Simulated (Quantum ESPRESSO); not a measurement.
# VClO: parallel and opposed starts

Does VClO prefer parallel or opposed moments, or none?

Calculated with Quantum ESPRESSO 7.5; PBE with U = 3.2 eV on V d (ortho-atomic projectors); plane waves with GBRV 1.5 PBE potentials, no spin-orbit coupling.

## (1) The starting structure

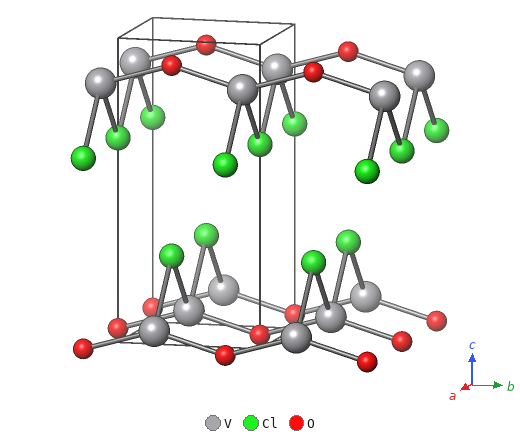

The starting structure, seen slightly off an axis (vanadium grey, chlorine green, oxygen red). 2×2×1 cells are drawn. Some periodic images of atoms are drawn too.

The cell comes from the Crystallography Open Database.

## (2) Run 1 (ferro ++)

The signs are those of the starting moments on the seeded atoms, the atoms that are given a moment.

File pw.in:

```
&CONTROL
  calculation = 'scf'
  prefix = 'pwscf'
  outdir = './tmp'
  pseudo_dir = './pseudo'
  disk_io = 'nowf'
/
&SYSTEM
  ibrav = 0
  celldm(1) = 8
  nat = 6
  ntyp = 3
  ecutwfc = 40
  ecutrho = 280
  nbnd = 38
  occupations = 'smearing'
  smearing = 'fd'
  degauss = 0.00367493
  nspin = 2
  starting_magnetization(1) = 0.1538
  starting_magnetization(2) = 0
  starting_magnetization(3) = 0
/
&ELECTRONS
  conv_thr = 1.2d-08
  electron_maxstep = 150
  mixing_beta = 0.3
/
ATOMIC_SPECIES
V      50.9415 v_pbe_v1.4.uspp.F.UPF
Cl     35.4500 cl_pbe_v1.4.uspp.F.UPF
O      15.9990 o_pbe_v1.2.uspp.F.UPF
CELL_PARAMETERS alat
   0.7795120264081    0.0000000000000    0.0000000000000
   0.0000000000000    0.8928955938857    0.0000000000000
   0.0000000000000    0.0000000000000    1.8684667057237
ATOMIC_POSITIONS crystal
V       0.0000000000    0.5000000000    0.1148000000
V       0.5000000000    0.0000000000    0.8852000000
Cl      0.5000000000    0.5000000000    0.3279000000
Cl      0.0000000000    0.0000000000    0.6721000000
O       0.5000000000    0.5000000000    0.9542000000
O       0.0000000000    0.0000000000    0.0458000000
K_POINTS automatic
8 6 4 0 0 0
HUBBARD {ortho-atomic}
U V-3d 3.2000
```

On the command line:

```console
$ OMP_NUM_THREADS=1 mpirun -n 4 pw.x -nk 4 -in pw.in > pw.out
```

What it wrote:

```text
Program PWSCF v.7.5 starts

     Message from routine setup:
     using ibrav=0 with symmetry is DISCOURAGED, use correct ibrav instead

     K-points division:     npool     =       4
     Subspace diagonalization in iterative solution of the eigenvalue problem:

     G-vector sticks info
     --------------------
     sticks:   dense  smooth     PW     G-vecs:    dense   smooth      PW
     Sum         995     569    171                52689    22757    3875

     Using Slab Decomposition

     bravais-lattice index     =            0
     lattice parameter (alat)  =       8.0000  a.u.
     unit-cell volume          =     665.8537 (a.u.)^3
     number of atoms/cell      =            6
     number of atomic types    =            3
     number of electrons       =        52.00
     number of Kohn-Sham states=           38
     kinetic-energy cutoff     =      40.0000  Ry
     charge density cutoff     =     280.0000  Ry
     scf convergence threshold =      1.2E-08
     mixing beta               =       0.3000
     number of iterations used =            8  plain     mixing
     Exchange-correlation= SLA  PW   PBE  PBE
                           (   1   4   3   4   0   0   0)
     Hubbard projectors: ortho-atomic
     Hubbard parameters of DFT+U (Dudarev formulation) in eV:
     U(V-3d) =  3.2000

     Internal variables: lda_plus_u =T, lda_plus_u_kind = 0

     Internal variables: orbital_resolved =F, hub_pot_fix =F, apply_U = F

     celldm(1)=   8.000000  celldm(2)=   0.000000  celldm(3)=   0.000000
     celldm(4)=   0.000000  celldm(5)=   0.000000  celldm(6)=   0.000000

     crystal axes: (cart. coord. in units of alat)
               a(1) = (   0.779512   0.000000   0.000000 )
               a(2) = (   0.000000   0.892896   0.000000 )
               a(3) = (   0.000000   0.000000   1.868467 )

     reciprocal axes: (cart. coord. in units 2 pi/alat)
               b(1) = (  1.282854  0.000000  0.000000 )
               b(2) = (  0.000000  1.119952  0.000000 )
               b(3) = (  0.000000  0.000000  0.535198 )

     PseudoPot. # 1 for V  read from file:
     v_pbe_v1.4.uspp.F.UPF
     Pseudo is Ultrasoft + core correction, Zval = 13.0
     Generated by new atomic code, or converted to UPF format
     Using radial grid of  853 points,  6 beta functions with:
                l(1) =   0
                l(2) =   0
                l(3) =   1
                l(4) =   1
                l(5) =   2
                l(6) =   2
     Q(r) pseudized with  8 coefficients,  rinner =    1.100   1.100   1.100
                                                       1.100   1.100

     PseudoPot. # 2 for Cl read from file:
     cl_pbe_v1.4.uspp.F.UPF
     Pseudo is Ultrasoft + core correction, Zval =  7.0
     Generated by new atomic code, or converted to UPF format
     Using radial grid of  909 points,  6 beta functions with:
                l(1) =   0
                l(2) =   0
                l(3) =   1
                l(4) =   1
                l(5) =   2
                l(6) =   2
     Q(r) pseudized with  8 coefficients,  rinner =    1.300   1.300   1.300
                                                       1.300   1.300

     PseudoPot. # 3 for O  read from file:
     o_pbe_v1.2.uspp.F.UPF
     Pseudo is Ultrasoft + core correction, Zval =  6.0
     Generated by new atomic code, or converted to UPF format
     Using radial grid of  737 points,  5 beta functions with:
                l(1) =   0
                l(2) =   0
                l(3) =   1
                l(4) =   1
                l(5) =   2
     Q(r) pseudized with  8 coefficients,  rinner =    0.900   0.900   0.900
                                                       0.900   0.900

     atomic species   valence    mass     pseudopotential
     V                13.00    50.94150     V ( 1.00)
     Cl                7.00    35.45000     Cl( 1.00)
     O                 6.00    15.99900     O ( 1.00)

     Starting magnetic structure
     atomic species   magnetization
     V               0.154
     Cl              0.000
     O               0.000

      8 Sym. Ops., with inversion, found ( 4 have fractional translation)

   Cartesian axes

     site n.     atom                  positions (alat units)
         1        V      tau(   1) = (   0.0000000   0.4464478   0.2145000  )
         2        V      tau(   2) = (   0.3897560   0.0000000   1.6539667  )
         3        Cl     tau(   3) = (   0.3897560   0.4464478   0.6126702  )
         4        Cl     tau(   4) = (   0.0000000   0.0000000   1.2557965  )
         5        O      tau(   5) = (   0.3897560   0.4464478   1.7828909  )
         6        O      tau(   6) = (   0.0000000   0.0000000   0.0855758  )

     number of k points=    60  Fermi-Dirac smearing, width (Ry)=  0.0037
                       cart. coord. in units 2pi/alat
        k(    1) = (   0.0000000   0.0000000   0.0000000), wk =   0.0052083
        k(    2) = (   0.0000000   0.0000000   0.1337995), wk =   0.0104167
        k(    3) = (   0.0000000   0.0000000  -0.2675991), wk =   0.0052083
        k(    4) = (   0.0000000   0.1866586   0.0000000), wk =   0.0104167
        k(    5) = (   0.0000000   0.1866586   0.1337995), wk =   0.0208333
        [... 55 further k-points ...]

     Dense  grid:    52689 G-vectors     FFT dimensions: (  36,  40,  80)

     Smooth grid:    22757 G-vectors     FFT dimensions: (  30,  30,  64)

     Check: negative core charge=   -0.000002
     Generating pointlists ...
     new r_m :   0.1917 (alat units)  1.5335 (a.u.) for type    1
     new r_m :   0.2298 (alat units)  1.8387 (a.u.) for type    2
     new r_m :   0.1917 (alat units)  1.5335 (a.u.) for type    3

     Initial potential from superposition of free atoms

     starting charge      51.9975, renormalised to      52.0000

     negative rho (up, down):  1.567E-02 1.550E-02

     STARTING HUBBARD OCCUPATIONS:

     =================== HUBBARD OCCUPATIONS ===================
     ------------------------ ATOM    1 ------------------------
     Tr[ns(  1)] (up, down, total) =   3.00000  0.00000  3.00000
     Atomic magnetic moment for atom   1 =   3.00000
     [... lines left out ...]
     ------------------------ ATOM    2 ------------------------
     Tr[ns(  2)] (up, down, total) =   3.00000  0.00000  3.00000
     Atomic magnetic moment for atom   2 =   3.00000
     [... lines left out ...]
     Number of occupied Hubbard levels =    6.0000

     Atomic wfc used for Hubbard projectors are orthogonalized

     Starting wfcs are   36 randomized atomic wfcs +    2 random wfcs

     Self-consistent Calculation

     iteration #  1     ecut=    40.00 Ry     beta= 0.30
     Davidson diagonalization with overlap
     ethr =  1.00E-02,  avg # of iterations =  5.2

     =================== HUBBARD OCCUPATIONS ===================
     ------------------------ ATOM    1 ------------------------
     Tr[ns(  1)] (up, down, total) =   2.59374  0.42944  3.02318
     Atomic magnetic moment for atom   1 =   2.16430
     [... lines left out ...]
     ------------------------ ATOM    2 ------------------------
     Tr[ns(  2)] (up, down, total) =   2.59374  0.42944  3.02318
     Atomic magnetic moment for atom   2 =   2.16430
     [... lines left out ...]
     Number of occupied Hubbard levels =    6.0464

     negative rho (up, down):  1.543E-02 1.622E-02

     total energy              =    -421.19182969 Ry
     estimated scf accuracy    <       1.21999946 Ry

     total magnetization       =     4.00 Bohr mag/cell
     absolute magnetization    =     4.60 Bohr mag/cell

     iteration #  2     ecut=    40.00 Ry     beta= 0.30
     Davidson diagonalization with overlap
     ethr =  2.35E-03,  avg # of iterations =  2.1

     negative rho (up, down):  1.518E-02 1.664E-02

     total energy              =    -421.47503877 Ry
     estimated scf accuracy    <       0.12329673 Ry

     total magnetization       =     4.00 Bohr mag/cell
     absolute magnetization    =     4.54 Bohr mag/cell

     iteration #  3     ecut=    40.00 Ry     beta= 0.30
     Davidson diagonalization with overlap
     ethr =  2.37E-04,  avg # of iterations =  4.1

     negative rho (up, down):  1.481E-02 1.731E-02

     total energy              =    -421.51115549 Ry
     estimated scf accuracy    <       0.07282386 Ry

     total magnetization       =     4.00 Bohr mag/cell
     absolute magnetization    =     4.45 Bohr mag/cell

     [... further iterations left out ...]

     iteration # 11     ecut=    40.00 Ry     beta= 0.30
     Davidson diagonalization with overlap
     ethr =  4.50E-09,  avg # of iterations =  3.1

     negative rho (up, down):  1.418E-02 1.826E-02

     total energy              =    -421.54379492 Ry
     estimated scf accuracy    <       0.00000056 Ry

     total magnetization       =     4.00 Bohr mag/cell
     absolute magnetization    =     4.19 Bohr mag/cell

     iteration # 12     ecut=    40.00 Ry     beta= 0.30
     Davidson diagonalization with overlap
     ethr =  1.07E-09,  avg # of iterations =  2.8

     negative rho (up, down):  1.418E-02 1.826E-02

     total energy              =    -421.54379525 Ry
     estimated scf accuracy    <       0.00000006 Ry

     total magnetization       =     4.00 Bohr mag/cell
     absolute magnetization    =     4.19 Bohr mag/cell

     iteration # 13     ecut=    40.00 Ry     beta= 0.30
     Davidson diagonalization with overlap
     ethr =  1.20E-10,  avg # of iterations =  2.0

     negative rho (up, down):  1.418E-02 1.826E-02

     total energy              =    -421.54379532 Ry
     estimated scf accuracy    <       0.00000002 Ry

     total magnetization       =     4.00 Bohr mag/cell
     absolute magnetization    =     4.19 Bohr mag/cell

     iteration # 14     ecut=    40.00 Ry     beta= 0.30
     Davidson diagonalization with overlap
     ethr =  3.25E-11,  avg # of iterations =  2.0

     negative rho (up, down):  1.418E-02 1.826E-02

     Magnetic moment per site  (integrated on atomic sphere of radius R)
     atom   1 (R=0.192)  charge=  9.7251  magn=  1.5400
     atom   2 (R=0.192)  charge=  9.7251  magn=  1.5400
     atom   3 (R=0.230)  charge=  5.1736  magn= -0.0115
     atom   4 (R=0.230)  charge=  5.1736  magn= -0.0115
     atom   5 (R=0.192)  charge=  5.4981  magn= -0.0159
     atom   6 (R=0.192)  charge=  5.4981  magn= -0.0159

     End of self-consistent calculation

     =================== HUBBARD OCCUPATIONS ===================
     ------------------------ ATOM    1 ------------------------
     Tr[ns(  1)] (up, down, total) =   2.66062  0.65811  3.31873
     Atomic magnetic moment for atom   1 =   2.00251
     [... lines left out ...]
     ------------------------ ATOM    2 ------------------------
     Tr[ns(  2)] (up, down, total) =   2.66062  0.65811  3.31873
     Atomic magnetic moment for atom   2 =   2.00251
     [... lines left out ...]
     Number of occupied Hubbard levels =    6.6375

     Number of k-points >= 100: set verbosity='high' to print the bands.

     the Fermi energy is     7.1896 ev

!    total energy              =    -421.54379537 Ry
     estimated scf accuracy    <          2.1E-09 Ry
     smearing contrib. (-TS)   =      -0.00000000 Ry
     internal energy E=F+TS    =    -421.54379537 Ry

     The total energy is F=E-TS. E is the sum of the following terms:
     one-electron contribution =    -379.16528774 Ry
     hartree contribution      =     207.94847265 Ry
     xc contribution           =     -73.01803309 Ry
     ewald contribution        =    -177.56304860 Ry
     Hubbard energy            =       0.25410142 Ry

     total magnetization       =     4.00 Bohr mag/cell
     absolute magnetization    =     4.19 Bohr mag/cell

     convergence has been achieved in  14 iterations

=------------------------------------------------------------------------------=
   JOB DONE.
=------------------------------------------------------------------------------=
```

Elapsed: 52 s, on 4 MPI ranks of Intel Xeon 6975P-C (Granite Rapids), shared host; peak memory 0.72 GiB.

Spin moment in the atom's sphere by atom:

| atom | spin moment in the atom's sphere (μB) |
| --- | --- |
| V1 | 1.54 |
| V2 | 1.54 |
| Cl3 | -0.01 |
| Cl4 | -0.01 |
| O5 | -0.02 |
| O6 | -0.02 |

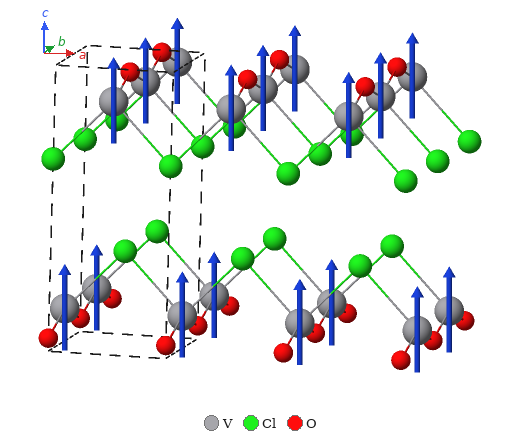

Spin moment in the atom's sphere as arrows, the longest 1.54 μB. Up and down stand for the sign. Arrows give size and sign along the axis of quantisation, drawn up and down the page. 3×2×1 cells are drawn. Some periodic images of atoms are drawn too.

This step gave:

| Item | Value |
| --- | --- |
| smearing term TS | 3.56e-8 eV |
| magnetization | 4 μB |
| absolute magnetization | 4.188 μB |
| final state | ferromagnetic |

[end of part 1 of 3]

[Logs and program files are shortened in this print: banners, set-up blocks, solver, clock and traceback lines can be left out without a mark of their own.]

[Logs are printed without paths, hosts, clocks, repeated set-up lines and the standing remarks that a program may print on its own settings, such as how far it seeks lower states.]

[Hosts, paths, dates, database ids (printed as entryN), source tags and the programs' standing remarks are cut or masked in the printed files.]

[Where a cell is said to come from a database of computed structures, the database is the Materials Project.]
